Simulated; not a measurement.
## H_i (bond centre, by O) (0) in a 96-atom cell of SiO2 (P4_2/mnm)

Aim: the structure, spin and electronic states of H_i (bond centre, by O) in SiO2 (P4_2/mnm) with charge 0. The model is a cell of 96 host atoms with 1 H put in.

Method: plane-wave PAW DFT, r2SCAN; relaxation and single points of a defect supercell.

**1. The structure**

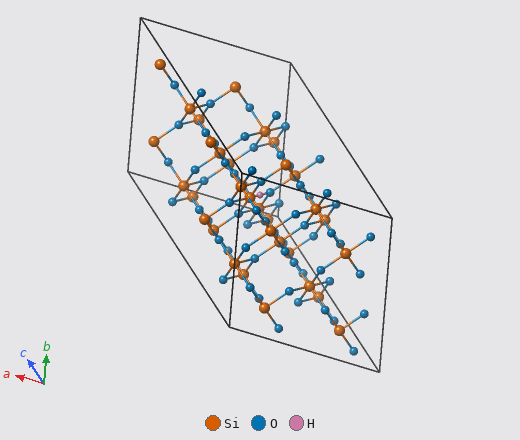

The cell as given, from a free direction (silicon orange, oxygen blue, hydrogen pink).

The cell holds 97 atoms: 32 Si, 64 O and 1 H. Its edges and angles: a = 9.926 Å, b = 9.926 Å, c = 11.836 Å, α = 53.4°, β = 53.4°, γ = 73.2°. It derives from SiO2 (space group P4_2/mnm). Nearest the centre at fractional (0.639, 0.736, 0.312): H97 at 0.00 Å, O81 at 0.88 Å, Si74 at 0.88 Å, O83 at 1.85 Å, O80 at 2.01 Å, O78 at 2.01 Å, O82 at 2.08 Å, Si85 at 2.08 Å.

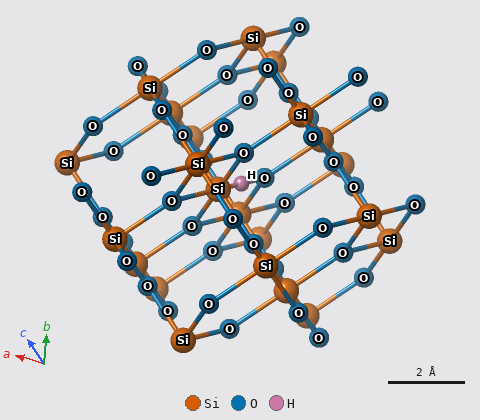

The atoms within 5 Å of the centre.

Screening for the image-charge correction: ε∞ = (3.41, 3.41, 3.58), ε0 = (11.60, 11.60, 9.01), computed on the host (DFPT, PBEsol, on the r2SCAN cell), and a cell off the functional's own equilibrium shifts the ionic part.

The cell's shortest repeat is 9.9 Å.

The run is spin-polarised, with the moment locked to 1 μB.

**2. Geometry, r2SCAN**

Each atom starts 0.05 Å or so off its site in a random direction: a symmetric start keeps its symmetry, and would miss off-centre moves and Jahn–Teller distortions. Forces are taken at one point at (¼, ¼, ¼). The electron count is odd, so at least one spin is unpaired; this run locks the moment at 1 μB.

Input file q0_M1.relax/input.yaml:

```yaml
crystal:
  lattice:
    - [0.0, 4.18479536, 2.66840475]
    - [4.18479536, 0.0, 2.66840475]
    - [4.18479536, 4.18479536, 0.0]
  atoms:
    - { symbol: Si, position: [0.0, 0.0, 0.0] }
    - { symbol: Si, position: [0.5, 0.5, 0.5] }
    - { symbol: Si, position: [0.25, 0.25, 0.25] }
    - { symbol: Si, position: [0.75, 0.75, 0.75] }
    - { symbol: O, position: [0.0, 0.0, 0.30610335] }
    - { symbol: O, position: [0.5, 0.5, 0.80610335] }
    - { symbol: O, position: [0.0, 0.0, 0.69389665] }
    - { symbol: O, position: [0.5, 0.5, 0.19389665] }
    - { symbol: O, position: [0.05610335, 0.44389665, 0.75] }
    - { symbol: O, position: [0.55610335, 0.94389665, 0.25] }
    - { symbol: O, position: [0.44389665, 0.05610335, 0.75] }
    - { symbol: O, position: [0.94389665, 0.55610335, 0.25] }
  supercell: [2, 2, 2]
  defects:
    - { interstitial: { symbol: H, position: [0.63901, 0.73599, 0.3125] } }
basis:
  ecutwfc: 500
  xc_grid: 2
hamiltonian:
  xc: r2scan
  pseudopotentials: { kind: paw, paw: { folder: soft_1 } }
kpoints:
  mp_grid: { grid: [1, 1, 1], shift: [0.25, 0.25, 0.25] }
magnetization:
  spin_polarized: true
  initial_magnetization: 1
  spin_locking: { lock_magnetization: hard }
scf:
  occupations: { method: fixed }
  max_iter: 60
output:
  forces: true
  charged_corrections: { epsilon: [3.41, 3.41, 3.58], static_epsilon: [11.6, 11.6, 9.01] }
relax:
  f_tol: 0.02
  max_steps: 80
  random_displacement: { amplitude: 0.05, seed: 5741 }
checkpoint:
  write: "../q0_M1.relax.run"
  compress: false
  write_wavefunctions: true
  write_every: 100000
```

Launch:

```console
$ dft run input.yaml --threads 8 --pin off --max-ram 22609MiB --backend cpu --events-out ev --progress --plain --runs-dir out
```

Numbers of over 12 decimals in the logs are rounded to 6 here.

The log of the run:

```text
[... repeated set-up lines and file paths are left out, and long positions are rounded to six places ...]
Warning: This run holds its total moment fixed (magnetization.spin_locking.lock_magnetization: hard) and mixes its density by anderson or broyden (scf.mixing.algorithm, typed or taken by auto). [...]
Engine: dft, aarch64-unknown-linux-gnu
Pseudopotentials: kind: paw
Pseudopotential: Si, paw, valence charge 4, recommended cutoff 500 eV (meta_gga), soft_1/Si.paw
Pseudopotential: O, paw, valence charge 6, recommended cutoff 500 eV (meta_gga), soft_1/O.paw
Pseudopotential: H, paw, valence charge 1, recommended cutoff 500 eV (meta_gga), soft_1/H.paw
Functional definition: r2SCAN
  parameter k0 = 0.174
  parameter k1 = 0.065
  parameter a1 = 4.9479
  exchange = r2scan_x(k0 = k0, k1 = k1, a1 = a1)
  correlation = r2scan_c
Crystal: 97 atoms, lattice volume = 747.688 Å³
Basis set: ecut = 500 eV, 18959 PW (Γ), exchange–correlation on 150×150×180 points (8 copies of the dense FFT grid, shifted against one another)
Bands: 354, of which v1, the nominal top of the filled ones, is band 257 counted from 1 (256 counted from 0)
Symmetry: 1 space group operations
k-points: 1
Non-local potential: Si, projectors of the file, l = 0: 2, l = 1: 2, l = 2: 1
Non-local potential: O, projectors of the file, l = 0: 2, l = 1: 2, l = 2: 1
Non-local potential: H, projectors of the file, l = 0: 2, l = 1: 1
PAW form: soft (Blöchl's): semilocal exchange-correlation on the pseudo side does not see the compensation charge
PAW frozen core: Si, regenerated for the run's functional (the file was generated under x = pbe(κ = 0.804, μ = 0.219515), c = pbe(β = 0.066725))
PAW frozen core: O, regenerated for the run's functional (the file was generated under x = pbe(κ = 0.804, μ = 0.219515), c = pbe(β = 0.066725))
PAW one-centre angular grid: Si, 302 points (default); XC on 160 Gauss nodes
PAW one-centre angular grid: O, 302 points (default); XC on 160 Gauss nodes
PAW one-centre angular grid: H, 302 points (default); XC on 160 Gauss nodes
Initial density: superposition of atomic densities (chi_scale 0.1, normalization cell, long waves kept (reshape's long-wave potential 0.09 eV rms))
Starting moments: Σ|m| = 1 μB on 97 of 97 sites
Initial wavefunctions: pseudopotential atomic-orbital guess
Functional: x = r2scan, c = r2scan; τ floored in thin density (d = 2e-4 eV/Å³)
SCF iter   1: F=—  HF=-56960.445821 eV  |F-HF|=—  |Δ(HF+E_count)|=         —  Δρ=7.60e-2 (↑7.60e-2 ↓7.47e-2)  dr2=1.38e2  dr2_τ=4.68e0  dr2_m=5.00e-1  M=1.000 μB ∫|m|=1.029 μB  β_m=1.20  ethr=3.10e-3  ⟨swp⟩=6.0  Hψ=2312  notcnv=0  defer=186
preconditioner: auto → Resta (q_TF=auto, 2.562 Å⁻¹)  ε∞=3.1  [insulator: Δε(μ)=2.031 eV  Ē_g=20.991 eV  n_scr=200 (ndim 8)  ℏωp=30.7 eV  f_vac=0.000  ε∞_Penn≈3.1]
spin=Collinear: Resta preconditioning applied to the charge; magnetization (m = ρ↑ − ρ↓) channel mixes plain (no charge-response kernel on spin).
SCF iter   2: F=—  HF=-56942.516504 eV  |F-HF|=—  |Δ(HF+E_count)|=    1.79e1  Δρ=4.11e-2 (↑4.11e-2 ↓4.10e-2)  dr2=4.13e1  dr2_τ=4.49e-1  dr2_m=7.30e-3  M=1.000 μB ∫|m|=1.109 μB  β_m=1.20  ethr=3.10e-3  ⟨swp⟩=4.0  Hψ=1275  notcnv=0  defer=185  κ⁻¹=1.0e0(r=1)
SCF iter   3: F=—  HF=-56940.925336 eV  |F-HF|=—  |Δ(HF+E_count)|=    1.59e0  Δρ=1.94e-2 (↑1.91e-2 ↓1.94e-2)  dr2=4.80e0  dr2_τ=9.91e-2  dr2_m=1.05e-2  M=1.000 μB ∫|m|=1.092 μB  β_m=1.20  ethr=3.10e-3  ⟨swp⟩=3.5  Hψ=1235  notcnv=0  defer=190  κ⁻¹=6.2e-2(r=2)
SCF iter   4: F=—  HF=-56941.777542 eV  |F-HF|=—  |Δ(HF+E_count)|=   8.52e-1  Δρ=1.23e-2 (↑1.22e-2 ↓1.23e-2)  dr2=1.49e0  dr2_τ=4.54e-2  dr2_m=1.87e-3  M=1.000 μB ∫|m|=1.083 μB  β_m=1.20  ethr=9.36e-4  ⟨swp⟩=2.5  Hψ=1147  notcnv=0  defer=190  κ⁻¹=6.9e-3(r=3)
SCF iter   5: F=—  HF=-56942.093426 eV  |F-HF|=—  |Δ(HF+E_count)|=   3.16e-1  Δρ=1.93e-3 (↑1.57e-3 ↓1.93e-3)  dr2=4.31e-2  dr2_τ=1.42e-3  dr2_m=3.72e-3  M=1.000 μB ∫|m|=1.082 μB  β_m=1.20  ethr=2.91e-4  ⟨swp⟩=3.0  Hψ=1050  notcnv=0  defer=191  κ⁻¹=5.1e-4(r=4)
SCF iter   6: F=—  HF=-56942.109802 eV  |F-HF|=—  |Δ(HF+E_count)|=   1.64e-2  Δρ=8.28e-4 (↑7.81e-4 ↓8.28e-4)  dr2=1.01e-2  dr2_τ=3.52e-4  dr2_m=1.29e-4  M=1.000 μB ∫|m|=1.081 μB  β_m=1.20  ethr=8.40e-6  ⟨swp⟩=3.5  Hψ=1148  notcnv=0  defer=191  κ⁻¹=2.2e-4(r=5)
SCF iter   7: F=—  HF=-56942.110956 eV  |F-HF|=—  |Δ(HF+E_count)|=   1.15e-3  Δρ=4.38e-4 (↑4.38e-4 ↓4.11e-4)  dr2=2.43e-3  dr2_τ=1.03e-4  dr2_m=1.62e-5  M=1.000 μB ∫|m|=1.080 μB  β_m=1.20  ethr=1.97e-6  ⟨swp⟩=3.0  Hψ=1047  notcnv=0  defer=191  κ⁻¹=2.5e-5(r=6)
SCF iter   8: F=—  HF=-56942.111852 eV  |F-HF|=—  |Δ(HF+E_count)|=   8.96e-4  Δρ=1.49e-4 (↑1.47e-4 ↓1.49e-4)  dr2=3.23e-4  dr2_τ=1.19e-5  dr2_m=2.63e-6  M=1.000 μB ∫|m|=1.080 μB  β_m=1.20  ethr=4.74e-7  ⟨swp⟩=2.5  Hψ=1133  notcnv=0  defer=191  κ⁻¹=1.9e-6(r=7)
SCF iter   9: F=—  HF=-56942.111944 eV  |F-HF|=—  |Δ(HF+E_count)|=   9.20e-5  Δρ=6.31e-5 (↑6.31e-5 ↓6.31e-5)  dr2=7.35e-5  dr2_τ=1.66e-6  dr2_m=6.53e-7  M=1.000 μB ∫|m|=1.080 μB  β_m=1.20  ethr=6.30e-8  ⟨swp⟩=2.5  Hψ=1039  notcnv=0  defer=191  κ⁻¹=6.7e-7(r=8)
SCF iter  10: F=-56942.111960 eV  HF=-56942.111962 eV  |F-HF|=2.36e-6  |Δ(HF+E_count)|=   1.74e-5  Δρ=1.88e-5 (↑1.88e-5 ↓1.69e-5)  dr2=5.33e-6  dr2_τ=1.22e-7  dr2_m=1.18e-7  M=1.000 μB ∫|m|=1.080 μB  ethr=1.95e-9  ⟨swp⟩=2.5  Hψ=2263  notcnv=0
SCF 1 converged in 10 iterations: F = -56942.111960 eV  dr2 = 5.33e-6
  greatest PAW one-centre occupation: 0.909 electrons in one spin orbital (limit 2), on the O atom at site 80 (counted from 0), in its partial waves of l = 0
relax step   1: F+E_penalty+E_count = -56942.11195956 eV  Δ(F+E_penalty+E_count) = +0.000e0 eV  max|allowed force component| = 4.388e1 eV/Å  Δτ_max = 0.0000 Å  (10 SCF iters, dr2 threshold 1.00e-5 eV, accepted)
[... the SCF cycles and remarks between the steps are left out from here to the last step ...]
relax step   2: F+E_penalty+E_count = -56953.48071922 eV  Δ(F+E_penalty+E_count) = -1.137e1 eV  max|allowed force component| = 1.801e1 eV/Å  Δτ_max = 0.1635 Å  (8 SCF iters, dr2 threshold 1.00e-4 eV, accepted)
relax step   3: F+E_penalty+E_count = -56958.51084846 eV  Δ(F+E_penalty+E_count) = -5.030e0 eV  max|allowed force component| = 4.365e0 eV/Å  Δτ_max = 0.1959 Å  (8 SCF iters, dr2 threshold 1.00e-4 eV, accepted)
relax step   4: F+E_penalty+E_count = -56959.52346326 eV  Δ(F+E_penalty+E_count) = -1.013e0 eV  max|allowed force component| = 1.311e0 eV/Å  Δτ_max = 0.2000 Å  (7 SCF iters, dr2 threshold 1.00e-4 eV, accepted)
[...]
relax step   8: F+E_penalty+E_count = -56959.71699456 eV  Δ(F+E_penalty+E_count) = +9.588e-4 eV  max|allowed force component| = 3.061e-1 eV/Å  Δτ_max = 0.1964 Å  (8 SCF iters, dr2 threshold 2.84e-6 eV, rejected (line search))
relax step   9: F+E_penalty+E_count = -56959.72724189 eV  Δ(F+E_penalty+E_count) = -9.289e-3 eV  max|allowed force component| = 9.302e-2 eV/Å  Δτ_max = 0.0982 Å  (9 SCF iters, accepted)
relax step  10: F+E_penalty+E_count = -56959.72860922 eV  Δ(F+E_penalty+E_count) = -1.367e-3 eV  max|allowed force component| = 6.820e-2 eV/Å  Δτ_max = 0.0398 Å  (7 SCF iters, dr2 threshold 1.82e-6 eV, accepted)
relax step  11: F+E_penalty+E_count = -56959.72917786 eV  Δ(F+E_penalty+E_count) = -5.686e-4 eV  max|allowed force component| = 2.064e-2 eV/Å  Δτ_max = 0.0116 Å  (6 SCF iters, dr2 threshold 9.81e-7 eV, accepted)
SCF iter   1: F=—  HF=-56959.728411 eV  |F-HF|=—  |Δ(HF+E_count)|=         —  Δρ=1.45e-4 (↑1.45e-4 ↓7.38e-5)  dr2=1.34e-4  dr2_τ=1.26e-4  dr2_m=3.72e-5  M=1.000 μB ∫|m|=1.104 μB  β_m=1.20  ethr=2.63e-7  ⟨swp⟩=5.5  Hψ=1386  notcnv=0  defer=191
SCF iter   2: F=—  HF=-56959.728502 eV  |F-HF|=—  |Δ(HF+E_count)|=   9.01e-5  Δρ=7.38e-5 (↑7.38e-5 ↓6.38e-5)  dr2=8.23e-5  dr2_τ=6.14e-7  dr2_m=8.16e-7  M=1.000 μB ∫|m|=1.104 μB  β_m=1.20  ethr=2.62e-8  ⟨swp⟩=3.0  Hψ=1212  notcnv=0  defer=183  κ⁻¹=1.0e0(r=1)
SCF iter   3: F=—  HF=-56959.729205 eV  |F-HF|=—  |Δ(HF+E_count)|=   7.03e-4  Δρ=4.67e-5 (↑4.45e-5 ↓4.67e-5)  dr2=3.70e-5  dr2_τ=2.58e-7  dr2_m=5.56e-8  M=1.000 μB ∫|m|=1.104 μB  β_m=1.20  ethr=1.60e-8  ⟨swp⟩=2.0  Hψ=668  notcnv=0  defer=182  κ⁻¹=5.9e-2(r=2)
SCF iter   4: F=—  HF=-56959.729212 eV  |F-HF|=—  |Δ(HF+E_count)|=   6.97e-6  Δρ=1.15e-5 (↑8.62e-6 ↓1.15e-5)  dr2=1.21e-6  dr2_τ=2.51e-8  dr2_m=1.99e-7  M=1.000 μB ∫|m|=1.104 μB  β_m=1.20  ethr=7.21e-9  ⟨swp⟩=2.5  Hψ=985  notcnv=0  defer=182  κ⁻¹=6.0e-3(r=3)
SCF iter   5: F=—  HF=-56959.729213 eV  |F-HF|=—  |Δ(HF+E_count)|=   1.35e-6  Δρ=5.13e-6 (↑4.91e-6 ↓5.13e-6)  dr2=4.26e-7  dr2_τ=7.58e-9  dr2_m=4.08e-9  M=1.000 μB ∫|m|=1.104 μB  β_m=1.20  ethr=2.36e-10  ⟨swp⟩=3.5  Hψ=1232  notcnv=0  defer=182  κ⁻¹=1.6e-3(r=4)
SCF iter   6: F=—  HF=-56959.729213 eV  |F-HF|=—  |Δ(HF+E_count)|=   7.98e-8  Δρ=2.69e-6 (↑2.69e-6 ↓2.62e-6)  dr2=1.16e-7  dr2_τ=2.36e-9  dr2_m=2.44e-9  M=1.000 μB ∫|m|=1.104 μB  β_m=1.20  ethr=8.30e-11  ⟨swp⟩=2.5  Hψ=911  notcnv=0  defer=182  κ⁻¹=4.2e-4(r=5)
SCF iter   7: F=-56959.729214 eV  HF=-56959.729214 eV  |F-HF|=5.83e-9  |Δ(HF+E_count)|=   5.25e-8  Δρ=8.94e-7 (↑8.78e-7 ↓8.94e-7)  dr2=1.18e-8  dr2_τ=3.16e-10  dr2_m=1.18e-10  M=1.000 μB ∫|m|=1.104 μB  ethr=1.95e-11  ⟨swp⟩=4.0  Hψ=1618  notcnv=0
SCF 12 converged in 7 iterations: F = -56959.729214 eV  dr2 = 1.18e-8
relax step  12: F+E_penalty+E_count = -56959.72921351 eV  Δ(F+E_penalty+E_count) = -3.565e-5 eV  max|allowed force component| = 1.788e-2 eV/Å  Δτ_max = 0.0068 Å  (7 SCF iters, accepted)
NSCF: frozen V_eff on 1 k-points
the band table was solved once a step of the walk had ended and its energy, with any forces and stress, was formed, with the checks that follow a solve (3580 applications of the Hamiltonian). They found nothing against the state; [...]
iter 1 solved again at ethr=2.31e-12 eV; its pass at ethr=3.10e-3 eV (dr2=1.19e-8 eV) is discarded
SCF iter   1: F=—  HF=-56959.729214 eV  |F-HF|=—  |Δ(HF+E_count)|=         —  Δρ=8.94e-7 (↑8.79e-7 ↓8.94e-7)  dr2=1.18e-8  dr2_τ=3.16e-10  dr2_m=1.16e-10  M=1.000 μB ∫|m|=1.104 μB  β_m=1.20  ethr=2.31e-12  ⟨swp⟩=2.5  Hψ=2485  notcnv=0
SCF iter   2: F=-56959.729214 eV  HF=-56959.729214 eV  |F-HF|=3.85e-9  |Δ(HF+E_count)|=   3.86e-9  Δρ=6.12e-7 (↑6.09e-7 ↓6.12e-7)  dr2=5.77e-9  dr2_τ=1.43e-10  dr2_m=4.47e-12  M=1.000 μB ∫|m|=1.104 μB  ethr=2.31e-12  ⟨swp⟩=2.5  Hψ=1222  notcnv=0
SCF 13 converged in 2 iterations: F = -56959.729214 eV  dr2 = 5.77e-9
NSCF: frozen V_eff on 1 k-points
the band table was solved once a step of the walk had ended and its energy, with any forces and stress, was formed, with the checks that follow a solve (2288 applications of the Hamiltonian). They found nothing against the state; [...]
SCF converged after 2 iterations
Stability not checked: this state was not tested for a lower state beside it, because the mixer in use, unlike msr1, does not test its closes by its own steps (another_mixer; see scf.mixing.algorithm and scf.lower_state_search)
Magnetization: 1.0000 μB (257.0000 up, 256.0000 down)
Absolute magnetization: 1.1060 μB (∫|ρ↑−ρ↓|, with the PAW one-centre terms)
Spin contamination: 0.0034 ħ² per cell (⟨S²⟩ above its minimum at these occupations)
Per-site moments (μB) at R_I (Å): [(0.00174491, 0.702227), (6.9546724202515e-6, 0.721066), (-8.632646623967385e-6, 0.719604), [... 94 left out ...]
Free energy (F): -56959.729214 eV
Harris-Foulkes:  -56959.729214 eV  (|F-HF|=3.85e-9)
Internal energy: -56959.729214 eV  (E = F + TS)
E sigma→0 (E₀):  -56959.729214 eV
Fermi energy:    12.698050 (↑ 12.698050, ↓ 10.004055) eV
--- Per-component energies (eV) ---
  E_band       = 674.742965
  E_kinetic    = 12725.500942
  E_local      = -19387.545321  (includes V_loc(G=0)·N_el)
  E_nonlocal   = 3931.973079
  E_hartree    = 7153.942880
  E_xc         = -6365.702981
  E_vxc        = -8374.989702  (∫ρ·V_xc dr)
  E_paw        = -27201.980626  (= ΣΔE_a)
  E_vpaw       = -3026.085472  (= ΣTr[D̂ρ^β])
  E_aug_tail   = 0.019926  (compensation charges beyond the density's cutoff)
  E_vtau       = 497.983576  (kinetic-family band-sum trace: ∫τ·v_τ [+ j·A + Jᵃ·Aᵃ] dr)
  E_ewald      = -27811.447021
  E_core_change = -4.490091  (= ΣΔE_core)
  E_smearing   = -0.000000  (= −TS)
  E_closure    = -0.000000  (closes the sum)
  Σ components = -56959.729214   (vs F -56959.729214, Δ=0.00e0)
--- Forces (eV/Å), atoms counted from 1 ---
  atom   1  Si    -0.00195580     0.00052606     0.00569494
  atom   2  Si    -0.00202815     0.00121193    -0.00317035
  [... 25 atoms left out ...]
  atom  28  Si     0.00012719    -0.00014133     0.00546059
  [... 45 atoms left out ...]
  atom  74  Si     0.00761202    -0.00383966    -0.01785072
  [... 3 atoms left out ...]
  atom  78  O     -0.00636348    -0.00487232    -0.00145838
  [... 1 atom left out ...]
  atom  80  O     -0.00226130     0.00019073     0.00073845
  atom  81  O     -0.00832383     0.01236078     0.00081591
  atom  82  O      0.00036641    -0.00076841    -0.00186370
  atom  83  O      0.00077808     0.00057697     0.00433633
  atom  84  O     -0.00060926     0.00022811    -0.00242695
  atom  85  Si    -0.00254729     0.00138266     0.00783511
  [... 11 atoms left out ...]
  atom  97  H     -0.00544781     0.00012152     0.00236100
  max |Σ_I F_I| component: 3.72e-3 eV/Å
--- Band table (eV) ---
  k-point 0 ↑: bands = ["-13.3549", "-12.6586", "-12.4448", "-12.4084", [... 346 left out ...] "23.9658", "24.0038", "24.0437", "24.0607"]
  k-point 0 ↓: bands = ["-13.3428", "-12.6473", "-12.4396", "-12.3945", [... 346 left out ...] "23.9745", "24.0206", "24.0611", "24.0856"]
--- Relaxed structure (12 steps of the walk, 11 accepted, 0 SCFs on fresh bases) ---
  F+E_penalty+E_count = -56959.72921351 eV   max|allowed force component| = 1.788e-2 eV/Å
  atoms:
    - { symbol: Si, position: [0.005892, 0.006420, -0.006308] }
    - { symbol: Si, position: [0.250384, 0.250704, 0.248537] }
    [... 25 atoms left out ...]
    - { symbol: Si, position: [0.362163, 0.877023, 0.377710] }
    [... 45 atoms left out ...]
    - { symbol: Si, position: [0.776845, 0.750409, 0.233093] }
    [... 3 atoms left out ...]
    - { symbol: O, position: [0.760920, 0.746998, 0.403284] }
    [... 1 atom left out ...]
    - { symbol: O, position: [0.752223, 0.750936, 0.095783] }
    - { symbol: O, position: [0.478418, 0.707216, 0.397057] }
    - { symbol: O, position: [0.791199, 0.979590, 0.112542] }
    - { symbol: O, position: [0.720025, 0.532593, 0.372439] }
    - { symbol: O, position: [0.985434, 0.781231, 0.115709] }
    - { symbol: Si, position: [0.495161, 0.498862, 0.501372] }
    [... 11 atoms left out ...]
    - { symbol: H, position: [0.605601, 0.783556, 0.341800] }
```

The job ended after 5.3 min (8 threads of Arm Neoverse V2, shared host; peak memory 4.3 GiB).

The steps of the relaxation:

```tsv
step	energy less that of the first step (eV)	largest force component (eV/Å)
1	0.0000	43.8778
2	-11.3688	18.0134
3	-16.3989	4.3649
4	-17.4115	1.3106
5	-17.5577	0.6747
6	-17.6010	0.1774
7	-17.6060	0.2025
8	-17.6050	0.3061
9	-17.6153	0.0930
10	-17.6166	0.0682
11	-17.6172	0.0206
12	-17.6173	0.0179
```

Relaxation step 8 was tried and not accepted.

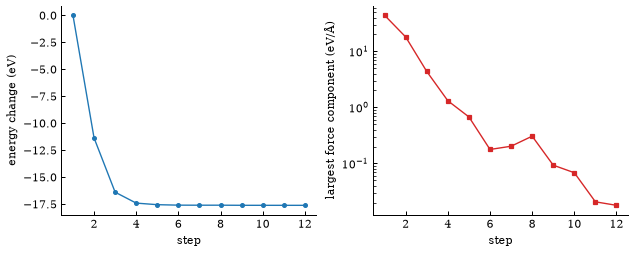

Energy and largest force along the relaxation.

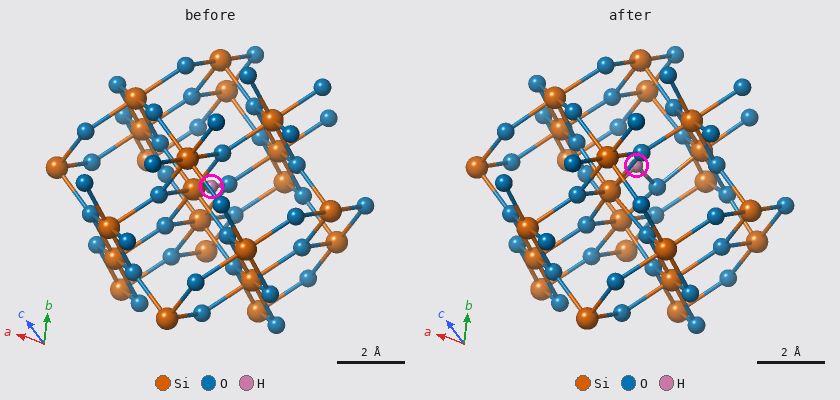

Before and after: the atoms that start within 5 Å of the centre. H97, which moves most, is ringed if it is among them.

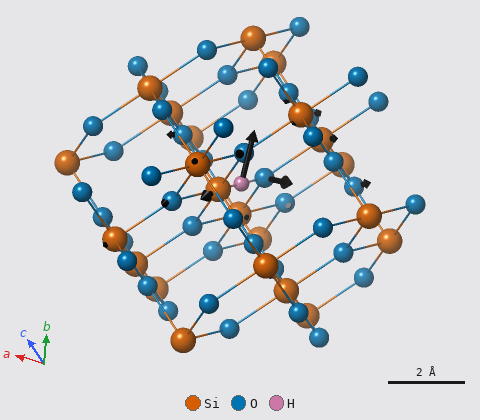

Displacements in the relaxation from the typed sites near the centre, exaggerated, the mean shift taken out; the longest in the cell stands for 0.65 Å.

The atoms that moved most (Å, from the sites as typed, ahead of the random displacement, the mean shift of all atoms taken out):

```tsv
atom	dx	dy	dz	length
H97	0.642	-0.028	0.073	0.647
O81	0.060	-0.224	-0.346	0.417
Si74	-0.139	0.090	0.143	0.219
O30	0.068	-0.104	-0.060	0.138
O82	-0.041	0.012	0.109	0.117
O78	-0.024	0.100	0.040	0.110
O84	-0.052	0.041	0.087	0.109
Si28	0.039	-0.078	-0.060	0.106
```

The largest force component ends at 0.0179 eV/Å, within the tolerance of 0.02 eV/Å. The energy fell by 17.62 eV, counted from the randomly displaced start.

Neighbours of H97 at the end:

```tsv
atom	distance (Å)
O81	1.254
Si74	1.492
O78	1.933
O55	2.073
O82	2.088
Si28	2.198
O83	2.325
Si85	2.390
```

[end of part 1 of 2]

[Logs are printed without paths, hosts, clocks, repeated set-up lines and the standing remarks that a program may print on its own settings, such as how far it seeks lower states.]

[Hosts, paths, dates, database ids (printed as entryN), source tags and the programs' standing remarks are cut or masked in the printed files.]

[A defect's name tells the site on which it was built; relaxed atoms can leave that site.]

[For some hosts the program warned that the k-mesh of the response run may be too coarse for force constants and the static dielectric constant; such warnings are not shown here.]
